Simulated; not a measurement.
## LiF (Griceite, Fm-3m): optical mode 1 T1u, doublet against strain, fitted and tested on a withheld row

System: LiF (Griceite, Fm-3m), 1 Li and 1 F in the cell. From the study “LiF (Griceite, Fm-3m): modes against biaxial strain in the (111) plane”.

Method: DFT PBE, scalar-relativistic, plane waves, PAW; PAW set soft_1. Settings shared by all rows: cutoff 420 eV. These are harmonic frequencies at zero temperature: anharmonic shifts, linewidths and thermal expansion are left out. Only the zone centre was solved, so an instability at another wavevector cannot show here.

Without the LO-TO term; optical modes are counted from below at rest and tracked from member to member by their patterns, and modes that stay within 0.3 cm⁻¹ of each other stand once; labels, where given, are those at rest; the edges not held and the atoms are relaxed in each cell.

The table, with one value held back:

```
strain (%)  optical mode 1 T1u, doublet (cm⁻¹)
        -4                               320.1
        -3                               307.0
        -2                               293.6
        -1                               279.8
         0                               265.8
         1                               251.3
         2                               236.4
         3                                   ?
         4                               205.0
```

Q: What optical mode 1 T1u, doublet should the row at strain = 3 % hold? Fit a suitable law to the other rows.

**Law.** A mode that keeps its pattern shifts smoothly with strain, linearly at first; a cubic holds the slope and its change. In symbols, ω = c0 + c1 x + c2 x² + c3 x³, x in %, with optical mode 1 T1u, doublet in cm⁻¹.

**Fit.** Least squares on 8 rows gives c0 = 265.784, c1 = -14.267, c2 = -0.20146 and c3 = -0.0076156.

```
strain (%)  computed     fit  computed − fit
        -4     320.1  320.12           -0.02
        -3     307.0  306.98            0.02
        -2     293.6  293.57            0.03
        -1     279.8  279.86           -0.06
         0     265.8  265.78            0.02
         1     251.3  251.31           -0.01
         2     236.4  236.38            0.02
         4     205.0  205.01           -0.01
```

At zero strain the mode shifts by -14.3 cm⁻¹, or -5.37 %, for each percent of strain.

**Prediction.** At strain = 3 % the law predicts 220.96 cm⁻¹. The computed value is 221.0 cm⁻¹, within one unit of its last digit of the prediction. The row lies between fitted rows, so this is an interpolation. The miss is of the size of the rounding of the printed values.

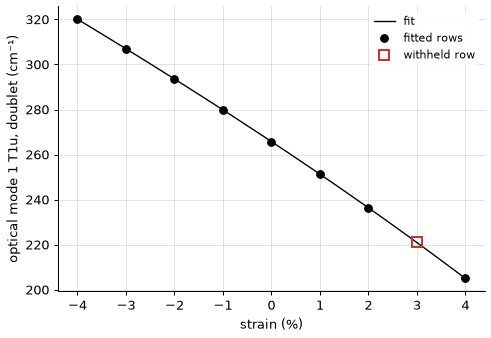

The rows, the fitted law and the withheld row.

Measured cost of this study's runs, whether or not they are used above (PBE, LiF, 2 atoms, cutoff 420 eV), all on 4 threads of Arm Neoverse N1, shared host:

| run | k-mesh | runs | wall time |
| --- | --- | --- | --- |
| cell relaxation | 10×10×10 | 1 | 2.4 s |
| cell relaxation | 12×12×12 | 9 | 2 to 7.1 s each |
| DFPT phonons | 12×12×12 | 9 | 4.7 to 13 s each |

[Logs are printed without paths, hosts, clocks, repeated set-up lines and the standing remarks that a program may print on its own settings, such as how far it seeks lower states.]

[Hosts, paths, dates, database ids (printed as entryN), source tags and the programs' standing remarks are cut or masked in the printed files.]
